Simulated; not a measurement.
# Band extrema and thermoelectric coefficients of ZrO2

Aim: where do the bands of ZrO2 have their extrema, how heavy are electrons and holes, and what Seebeck coefficient follows?

Program: an electronic-structure code. Level of theory: DFT PBEsol, scalar-relativistic, plane waves, PAW; PAW set soft_1. Results are calculated unless marked as measured.

## (1) The starting structure

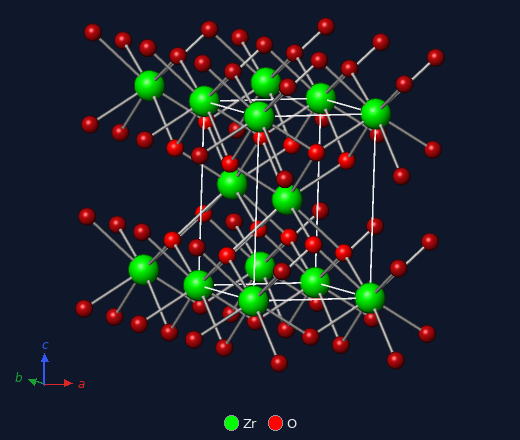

Start, viewed slightly off an axis; zirconium green, oxygen red. 1×2×1 cells are drawn. Some periodic images of atoms are drawn too.

## (2) A first look on a coarse mesh

A cheap first run: it tells metal from semiconductor and sets the mesh and the occupations of what follows.

The input, input.yaml:

```yaml
crystal:
  lattice:
    - [3.5961, 0.0, 0.0]
    - [0.0, 3.5961, 0.0]
    - [0.0, 0.0, 5.177]
  atoms:
    - { symbol: Zr, position: [0.0, 0.0, 0.0] }
    - { symbol: Zr, position: [0.5, 0.5, 0.5] }
    - { symbol: O, position: [0.0, 0.5, 0.203] }
    - { symbol: O, position: [0.0, 0.5, 0.703] }
    - { symbol: O, position: [0.5, 0.0, 0.297] }
    - { symbol: O, position: [0.5, 0.0, 0.797] }
kpoints:
  mp_grid: { grid: [6, 6, 4] }
hamiltonian:
  xc: pbesol
  pseudopotentials: { kind: paw, paw: { folder: soft_1 }, xc_functional: pbe }
scf:
  occupations: { method: gaussian, width: 0.1 }
output:
  forces: true
  stress: true
  eigenvalues: true
basis:
  ecutwfc: 600.0
```

Started as:

```console
$ dft run input.yaml --threads 8 --pin off --max-ram 16384MiB --backend cpu --events-out ev --progress --plain --runs-dir out
```

Numbers of over 12 decimals in the logs are rounded to 6 here.

The log of the run:

```text
Engine: dft, aarch64-unknown-linux-gnu
Pseudopotentials: kind: paw
Pseudopotential: Zr, paw, valence charge 12, recommended cutoff 420 eV (normal), soft_1/Zr.paw
Pseudopotential: O, paw, valence charge 6, recommended cutoff 420 eV (normal), soft_1/O.paw
Functional definition: PBEsol
  exchange = pbesol_x
  correlation = pbesol_c
Crystal: 6 atoms, lattice volume = 66.949 Å³
Basis set: ecut = 600 eV, 2213 PW (Γ), exchange–correlation on 60×60×90 points (8 copies of the dense FFT grid, shifted against one another)
Bands: 30, of which v1, the nominal top of the filled ones, is band 24 counted from 1 (23 counted from 0)
Symmetry: 16 space group operations
Space group: P42/nmc (ITA 137), of the structure as read, at distance tolerance 4.1e-5 Å
k-points: 30 of 144
Non-local potential: Zr, projectors of the file, l = 0: 3, l = 1: 2, l = 2: 2, l = 3: 1
Non-local potential: O, projectors of the file, l = 0: 2, l = 1: 2, l = 2: 1
PAW form: soft (Blöchl's): semilocal exchange-correlation on the pseudo side does not see the compensation charge
PAW frozen core: Zr, regenerated for the run's functional, and the local potential with it (the file was generated under x = pbe(κ = 0.804, μ = 0.219515), c = pbe(β = 0.066725))
PAW frozen core: O, regenerated for the run's functional, and the local potential with it (the file was generated under x = pbe(κ = 0.804, μ = 0.219515), c = pbe(β = 0.066725))
PAW one-centre angular grid: Zr, 590 points (default); XC on 64 Gauss nodes
PAW one-centre angular grid: O, 110 points (default); XC on 64 Gauss nodes
Initial density: superposition of atomic densities (chi_scale 0.1, normalization cell, long waves kept (reshape's long-wave potential 0.00 eV rms))
Initial wavefunctions: pseudopotential atomic-orbital guess
Functional: x = pbesol(κ = 0.804, μ = 0.123457), c = pbesol(β = 0.046)
SCF iter   1: F=—  HF=-10511.589385 eV  |F-HF|=—  |Δ(HF+E_count)|=         —  Δρ=5.30e-2  dr2=1.57e0  ethr=3.10e-3  ⟨swp⟩=5.1  Hψ=3695  notcnv=0
preconditioner: auto → Resta (q_TF=auto, 2.581 Å⁻¹)  ε∞=4.2  [insulator: Δε(μ)=4.012 eV  Ē_g=16.809 eV  σ=0.100 eV  W_gap=1.00  n_scr=20 (ndim 8)  ℏωp=30.1 eV  f_vac=0.000  D(μ)=0.00/eV (n_scr^D=0)  ε∞_Penn≈4.2]
SCF iter   2: F=—  HF=-10511.496047 eV  |F-HF|=—  |Δ(HF+E_count)|=   9.33e-2  Δρ=3.16e-2  dr2=4.80e-1  ethr=3.10e-3  ⟨swp⟩=2.0  Hψ=1228  notcnv=0  defer=18
SCF iter   3: F=—  HF=-10511.487076 eV  |F-HF|=—  |Δ(HF+E_count)|=   8.97e-3  Δρ=1.48e-2  dr2=1.56e-1  ethr=1.00e-3  ⟨swp⟩=2.1  Hψ=1352  notcnv=0  defer=60
SCF iter   4: F=—  HF=-10511.457954 eV  |F-HF|=—  |Δ(HF+E_count)|=   2.91e-2  Δρ=3.02e-3  dr2=5.53e-3  ethr=3.25e-4  ⟨swp⟩=2.0  Hψ=1434  notcnv=0  defer=60
SCF iter   5: F=—  HF=-10511.461147 eV  |F-HF|=—  |Δ(HF+E_count)|=   3.19e-3  Δρ=6.16e-4  dr2=2.27e-4  ethr=1.15e-5  ⟨swp⟩=2.8  Hψ=1279  notcnv=0
automatic band count: iteration 5 solves 28 bands in place of 30: the levels show a gap, and the empty bands left out lie too high to hold charge; the band table lists the bands solved (type scf.n_extra_bands for more)
SCF iter   6: F=—  HF=-10511.461314 eV  |F-HF|=—  |Δ(HF+E_count)|=   1.67e-4  Δρ=1.41e-4  dr2=1.11e-5  ethr=4.72e-7  ⟨swp⟩=2.1  Hψ=1302  notcnv=0
SCF iter   7: F=—  HF=-10511.461367 eV  |F-HF|=—  |Δ(HF+E_count)|=   5.31e-5  Δρ=1.54e-5  dr2=9.55e-8  ethr=2.08e-10  ⟨swp⟩=4.7  Hψ=4446  notcnv=0
SCF iter   8: F=-10511.461367 eV  HF=-10511.461367 eV  |F-HF|=7.55e-10  |Δ(HF+E_count)|=   2.03e-7  Δρ=1.77e-6  dr2=1.22e-9  ethr=1.99e-10  ⟨swp⟩=2.8  Hψ=3086  notcnv=0
SCF 1 converged in 8 iterations: F = -10511.461367 eV  dr2 = 1.22e-9
  greatest PAW one-centre occupation: 0.996 electrons in one spin orbital (limit 2), on the Zr atom at site 1 (counted from 0), in its partial waves of l = 0
SCF converged after 8 iterations
Free energy (F): -10511.461367 eV
Harris-Foulkes:  -10511.461367 eV  (|F-HF|=7.55e-10)
Internal energy: -10511.461367 eV  (E = F + TS)
E sigma→0 (E₀):  -10511.461367 eV
Fermi energy:    13.099864 eV
--- Per-component energies (eV) ---
  E_band       = -143.577628
  E_kinetic    = 1308.355123
  E_local      = -2267.649276  (includes V_loc(G=0)·N_el)
  E_nonlocal   = 357.682608
  E_hartree    = 776.355152
  E_xc         = -593.777884
  E_vxc        = -732.507972  (∫ρ·V_xc dr)
  E_paw        = -6446.030040  (= ΣΔE_a)
  E_vpaw       = -362.169930  (= ΣTr[D̂ρ^β])
  E_aug_tail   = 0.000759  (compensation charges beyond the density's cutoff)
  E_ewald      = -3646.870405
  E_core_change = 0.472594  (= ΣΔE_core)
  E_smearing   = -0.000000  (= −TS)
  E_closure    = 0.000000  (closes the sum)
  Σ components = -10511.461367   (vs F -10511.461367, Δ=0.00e0)
--- Forces (eV/Å), atoms counted from 1 ---
  atom   1  Zr     0.00000000     0.00000000     0.00000000
  atom   2  Zr     0.00000000     0.00000000    -0.00000000
  atom   3  O      0.00000000     0.00000000    -0.06063442
  atom   4  O      0.00000000     0.00000000    -0.06063442
  atom   5  O      0.00000000     0.00000000     0.06063442
  atom   6  O      0.00000000     0.00000000     0.06063442
  max |Σ_I F_I| component: 6.94e-18 eV/Å
--- Stress (GPa, compression-positive) ---
       -2.324946       0.000000       0.000000
        0.000000      -2.324946       0.000000
        0.000000       0.000000      -1.351008
  P = ⅓ Tr σ = -2.0003 GPa (-20.003 kbar)
--- Band table (eV; the first three rows and the last of 30) ---
  k-point 0: bands = [... 20 lower, 10.5720, 11.0057, 11.0057, 11.0127, 15.0810, 15.5819, 16.2116, 16.3604]
  k-point 1: bands = [... 20 lower, 10.3108, 10.3108, 11.0507, 11.0507, 15.2409, 15.8218, 16.1388, 16.2819]
  k-point 2: bands = [... 20 lower, 10.6305, 10.6305, 11.0951, 11.0951, 15.6599, 15.6599, 16.2351, 16.2351]
  k-point 29: bands = [... 20 lower, 9.7337, 9.7337, 11.0922, 11.0922, 16.2618, 16.2618, 16.6581, 16.6581]
```

Elapsed: 2.7 s, on 8 threads of Arm Neoverse V1, shared host; peak memory 0.51 GiB; 10 s of CPU time.

A gap read on the k-mesh alone can miss the band edges.

Numbers from this step:

- free energy: -10511.4614 eV
- pressure: -2.000 GPa
- energy per atom: -1751.9102 eV
- volume per atom: 11.16 Å³/atom
- VBM k: 0.1667, 0.1667, 0
- CBM k: 0, 0, 0
- gap on the ground-state mesh: 3.966 eV
- direct gap on the ground-state mesh: 4.068 eV

Force by atom:

| atom | x (eV/Å) | y (eV/Å) | z (eV/Å) | size |
| --- | --- | --- | --- | --- |
| Zr1 | 0.0000 | 0.0000 | 0.0000 | 0.0000 |
| Zr2 | 0.0000 | 0.0000 | 0.0000 | 0.0000 |
| O3 | 0.0000 | 0.0000 | -0.0606 | 0.0606 |
| O4 | 0.0000 | 0.0000 | -0.0606 | 0.0606 |
| O5 | 0.0000 | 0.0000 | 0.0606 | 0.0606 |
| O6 | 0.0000 | 0.0000 | 0.0606 | 0.0606 |

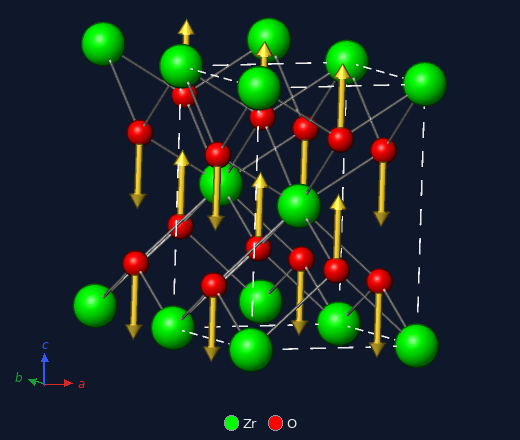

Force as arrows, the longest 0.0606 eV/Å. 1×2×1 cells are drawn. Some periodic images of atoms are drawn too.

The cell starts stretched (-2.0 GPa), and the mesh shows a gap of 3.97 eV.

## (3) Relaxing the structure

Band edges move by tens of meV for each per cent of volume, so cell and ions are relaxed before anything is read from the bands.

input.yaml, as its differences from that of step 2:

```diff
@@ -18,3 +18,3 @@
 scf:
-  occupations: { method: gaussian, width: 0.1 }
+  occupations: { method: gaussian, width: 0.02 }
 output:
@@ -23,3 +23,12 @@
   eigenvalues: true
+  write_density: true
+  write_potential: true
+  elf: true
+  volumetric_format: npy
 basis:
   ecutwfc: 600.0
+relax:
+  adjacent_minimum: "off"
+  f_tol: 0.005
+  max_steps: 80
+  cell: { stress_tol: 0.05 }
```

The log of the run:

```text
[...]
Crystal: 6 atoms, lattice volume = 66.949 Å³
Basis set: ecut = 600 eV, 2213 PW (Γ), exchange–correlation on 60×60×90 points (8 copies of the dense FFT grid, shifted against one another)
Bands: 30, of which v1, the nominal top of the filled ones, is band 24 counted from 1 (23 counted from 0)
Symmetry: 16 space group operations
[...]
k-points: 30 of 144
[...]
SCF iter   1: F=—  HF=-10511.589404 eV  |F-HF|=—  |Δ(HF+E_count)|=         —  Δρ=5.30e-2  dr2=1.57e0  ethr=3.10e-3  ⟨swp⟩=6.0  Hψ=3716  notcnv=0
[...]
SCF iter   8: F=-10511.461367 eV  HF=-10511.461367 eV  |F-HF|=1.32e-9  |Δ(HF+E_count)|=   1.98e-7  Δρ=1.56e-6  dr2=9.51e-10  ethr=1.81e-10  ⟨swp⟩=6.3  Hψ=5521  notcnv=0
SCF 1 converged in 8 iterations: F = -10511.461367 eV  dr2 = 9.51e-10
[...]
relax step   1: F+E_penalty+E_count = -10511.46136739 eV  Δ(F+E_penalty+E_count) = +0.000e0 eV  max|allowed force component| = 6.063e-2 eV/Å  Δτ_max = 0.0000 Å  P = -2.000 GPa  Ω = 66.949 Å³  (8 SCF iters, dr2 threshold 1.00e-7 eV, accepted)
Crystal: 6 atoms, lattice volume = 66.335 Å³
Basis set: ecut = 600 eV, 2197 PW (Γ), exchange–correlation on 60×60×90 points (8 copies of the dense FFT grid, shifted against one another)
[...]
iter 1 solved again at ethr=3.14e-6 eV; its pass at ethr=3.10e-3 eV (dr2=1.51e-3 eV) is discarded
[...]
SCF iter   5: F=-10511.464644 eV  HF=-10511.464644 eV  |F-HF|=7.74e-8  |Δ(HF+E_count)|=   1.24e-6  Δρ=1.00e-5  dr2=5.95e-8  ethr=1.25e-9  ⟨swp⟩=10.0  Hψ=6750  notcnv=0
SCF 2 converged in 5 iterations: F = -10511.464644 eV  dr2 = 5.95e-8
relax step   2: F+E_penalty+E_count = -10511.46464417 eV  Δ(F+E_penalty+E_count) = -3.277e-3 eV  max|allowed force component| = 3.221e-2 eV/Å  Δτ_max = 0.0000 Å  P = +0.332 GPa  Ω = 66.335 Å³  energy of the carried Pulay correction = +5.413e-5 eV  (5 SCF iters, dr2 threshold 6.00e-7 eV, accepted)
Crystal: 6 atoms, lattice volume = 66.405 Å³
[...]
SCF iter   4: F=-10511.465262 eV  HF=-10511.465262 eV  |F-HF|=1.58e-8  |Δ(HF+E_count)|=   3.27e-7  Δρ=1.09e-5  dr2=6.85e-8  ethr=1.25e-9  ⟨swp⟩=6.7  Hψ=6098  notcnv=0
SCF 3 converged in 4 iterations: F = -10511.465262 eV  dr2 = 6.85e-8
relax step   3: F+E_penalty+E_count = -10511.46526173 eV  Δ(F+E_penalty+E_count) = -6.176e-4 eV  max|allowed force component| = 1.874e-2 eV/Å  Δτ_max = 0.0019 Å  P = +0.097 GPa  Ω = 66.405 Å³  energy of the carried Pulay correction = +4.790e-5 eV  (4 SCF iters, dr2 threshold 6.00e-7 eV, accepted)
[...]
relax step   4: F+E_penalty+E_count = -10511.46557898 eV  Δ(F+E_penalty+E_count) = -3.172e-4 eV  max|allowed force component| = 1.173e-2 eV/Å  Δτ_max = 0.0044 Å  P = -0.096 GPa  Ω = 66.521 Å³  energy of the carried Pulay correction = +3.767e-5 eV  (4 SCF iters, dr2 threshold 2.05e-7 eV, accepted)
[...]
relax step   5: F+E_penalty+E_count = -10511.46564255 eV  Δ(F+E_penalty+E_count) = -6.356e-5 eV  max|allowed force component| = 1.209e-3 eV/Å  Δτ_max = 0.0028 Å  P = -0.017 GPa  Ω = 66.537 Å³  energy of the carried Pulay correction = +3.621e-5 eV  (5 SCF iters, dr2 threshold 2.98e-8 eV, accepted)
[...]
SCF iter   4: F=-10511.465604 eV  HF=-10511.465604 eV  |F-HF|=3.82e-11  |Δ(HF+E_count)|=  7.35e-10  Δρ=2.69e-7  dr2=3.90e-11  ethr=1.00e-12  ⟨swp⟩=4.7  Hψ=4565  notcnv=0
SCF 6 converged in 4 iterations: F = -10511.465604 eV  dr2 = 3.90e-11
relax step   6: F+E_penalty+E_count = -10511.46560445 eV  Δ(F+E_penalty+E_count) = +3.810e-5 eV  max|allowed force component| = 1.221e-3 eV/Å  Δτ_max = 0.0000 Å  P = -0.017 GPa  Ω = 66.537 Å³  stress off target by 3.29e-2 GPa  SCF on the basis re-selected at this cell (its energy is not comparable with the rows above)  (4 SCF iters)
basis re-selected at this cell: Δ(F+E_penalty+E_count) = +3.810e-5 eV, ΔP = -0.000 GPa vs the last step (what re-selecting the basis moved, of the pressure what is left beyond the Pulay correction that the steps carried, after the strain that the cell walked since its last selection, with what the two solves' SCF thresholds leave and, on support functions, any second-order correction that the steps lacked; it is no m [...]
SCF converged after 4 iterations
Free energy (F): -10511.465604 eV
[...]
Internal energy: -10511.465604 eV  (E = F + TS)
E sigma→0 (E₀):  -10511.465604 eV
Fermi energy:    13.202966 eV
[...]
--- Forces (eV/Å), atoms counted from 1 ---
  atom   1  Zr    -0.00000000     0.00000000    -0.00000000
  atom   2  Zr    -0.00000000     0.00000000     0.00000000
  atom   3  O      0.00000000     0.00000000    -0.00122135
  atom   4  O      0.00000000     0.00000000    -0.00122135
  atom   5  O      0.00000000     0.00000000     0.00122135
  atom   6  O      0.00000000     0.00000000     0.00122135
  max |Σ_I F_I| component: 2.08e-17 eV/Å
--- Stress (GPa, compression-positive) ---
       -0.009060       0.000000       0.000000
        0.000000      -0.009060       0.000000
        0.000000       0.000000      -0.032943
  P = ⅓ Tr σ = -0.0170 GPa (-0.170 kbar)
--- Band table (eV; the first three rows and the last of 30) ---
  k-point 0: bands = [... 20 lower, 10.5779, 11.0791, 11.0922, 11.0922, 15.2153, 15.7194, 16.4088, 16.4929, ... 2 higher]
  k-point 1: bands = [... 20 lower, 10.3901, 10.3901, 11.1367, 11.1367, 15.3750, 15.9639, 16.2717, 16.4644, ... 2 higher]
  k-point 2: bands = [... 20 lower, 10.7118, 10.7118, 11.1810, 11.1810, 15.7934, 15.7934, 16.3934, 16.3934, ... 2 higher]
  k-point 29: bands = [... 20 lower, 9.7911, 9.7911, 11.1670, 11.1670, 16.4052, 16.4052, 16.8257, 16.8257, ... 2 higher]
--- Relaxed structure (5 steps of the walk, 5 accepted, 1 SCFs on fresh bases) ---
  F+E_penalty+E_count = -10511.46560445 eV   max|allowed force component| = 1.221e-3 eV/Å   (the final SCF, on the basis selected at the relaxed cell)
  cell:  # Å, volume = 66.5373 Å³
    - [3.584428, 0, 0.0]
    - [0, 3.584428, 0.0]
    - [0.0, 0.0, 5.178755]
  atoms:
    - { symbol: Zr, position: [0, 0, 0] }
    - { symbol: Zr, position: [0.5, 0.5, 0.5] }
    - { symbol: O, position: [0, 0.5, 0.201232] }
    - { symbol: O, position: [0, 0.5, 0.701232] }
    - { symbol: O, position: [0.5, 0, 0.298768] }
    - { symbol: O, position: [0.5, 0, 0.798768] }
```

Wall time 7 s (8 threads); peak memory 0.55 GiB; 46 s of CPU time.

Relaxation path:

| step | energy less that of the first step (eV) | largest force component (eV/Å) | pressure (GPa) | volume (Å³) |
| --- | --- | --- | --- | --- |
| 1 | 0.0000 | 0.0606 | -2.00 | 66.95 |
| 2 | -0.0033 | 0.0322 | 0.33 | 66.33 |
| 3 | -0.0039 | 0.0187 | 0.10 | 66.41 |
| 4 | -0.0042 | 0.0117 | -0.10 | 66.52 |
| 5 | -0.0043 | 0.0012 | -0.02 | 66.54 |
| 6* | -0.0042 | 0.0012 | -0.02 | 66.54 |

Relaxation steps marked * repeat the geometry before them on a plane-wave basis chosen anew for their cell, so energy and pressure can jump there.

The run keeps the 16 symmetry operations that it works with, so distortions that break them were not tested.

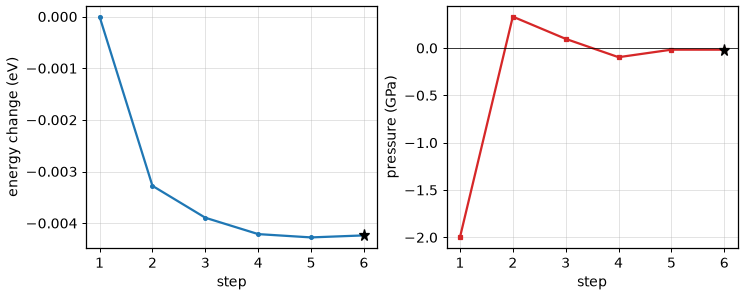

Energy and pressure along the relaxation. Stars mark steps on a basis chosen anew.

```csv
"conventional cell, symmetrised",before,after,change
a (Å),3.596,3.584,-0.3 %
b (Å),3.596,3.584,-0.3 %
c (Å),5.177,5.179,+0.0 %
volume (Å³/atom),11.16,11.09,-0.6 %
```

Final coordinates:

```cif
data_structure
_symmetry_space_group_name_H-M 'P 1'
_symmetry_Int_Tables_number 1
_cell_length_a 3.5844
_cell_length_b 3.5844
_cell_length_c 5.1788
_cell_angle_alpha 90.000
_cell_angle_beta 90.000
_cell_angle_gamma 90.000
_cell_volume 66.54
loop_
_atom_site_label
_atom_site_type_symbol
_atom_site_fract_x
_atom_site_fract_y
_atom_site_fract_z
_atom_site_occupancy
Zr1 Zr 0.00000 0.00000 0.00000 1
Zr2 Zr 0.50000 0.50000 0.50000 1
O3 O 0.00000 0.50000 0.20123 1
O4 O 0.00000 0.50000 0.70123 1
O5 O 0.50000 0.00000 0.29877 1
O6 O 0.50000 0.00000 0.79877 1
```

This step gave:

```
free energy                         : -10511.4656 eV
pressure                            : -0.01702 GPa
energy per atom                     : -1751.9109 eV
volume per atom                     : 11.09 Å³/atom
gap on the ground-state mesh        : 4.025 eV
direct gap on the ground-state mesh : 4.123 eV
```

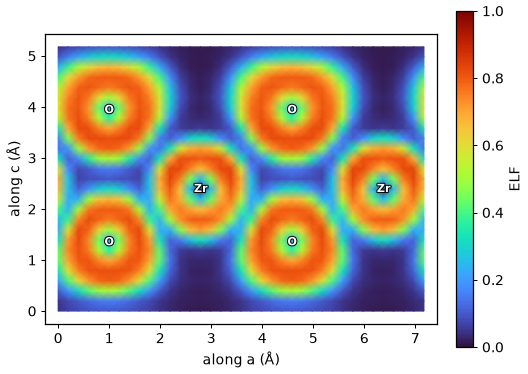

ELF in the ac plane at fractional y = 0.000, with atoms of Zr and O within 0.2 Å of it. It is the smooth field of the valence electrons, not physical close to the nuclei. The map starts off the cell's origin, so that atoms lie inside it.

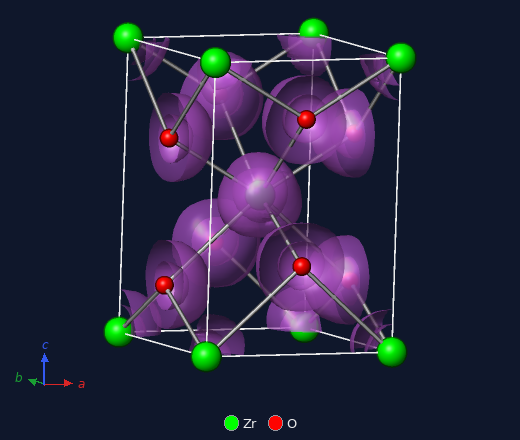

Surface of ELF = 0.75.

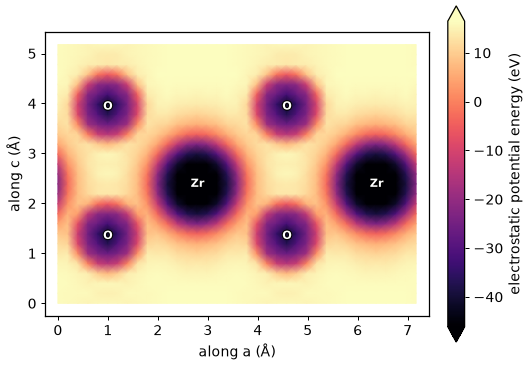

Electrostatic potential energy in the ac plane at fractional y = 0.000, with atoms of Zr and O within 0.2 Å of it. With pseudopotentials it is smooth inside the atoms' cores, unlike the true potential. The map starts off the cell's origin, so that atoms lie inside it.

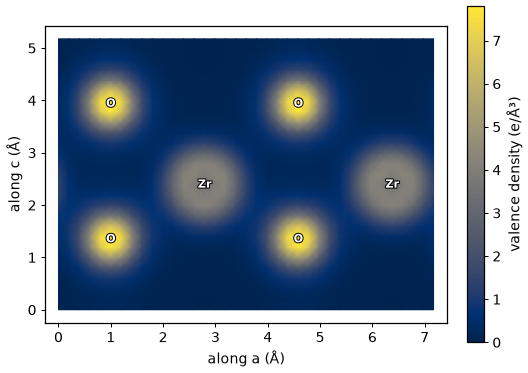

Valence density in the ac plane at fractional y = 0.000, with atoms of Zr and O within 0.2 Å of it. It is the smooth field of the valence electrons, not physical close to the nuclei. The map starts off the cell's origin, so that atoms lie inside it.

The cell shrank by 0.6 % in volume. First to last step the energy falls by 0.004 eV, across changes of basis; the largest move, 0.009 Å, is that of O6 and 3 other atoms alike.

(Part 1 of 3 ends here.)

[Launcher and loader lines and one remark on files are left out of these logs.]

[Logs are printed without paths, hosts, clocks, repeated set-up lines and the standing remarks that a program may print on its own settings, such as how far it seeks lower states.]

[Hosts, paths, dates, database ids (printed as entryN), source tags and the programs' standing remarks are cut or masked in the printed files.]
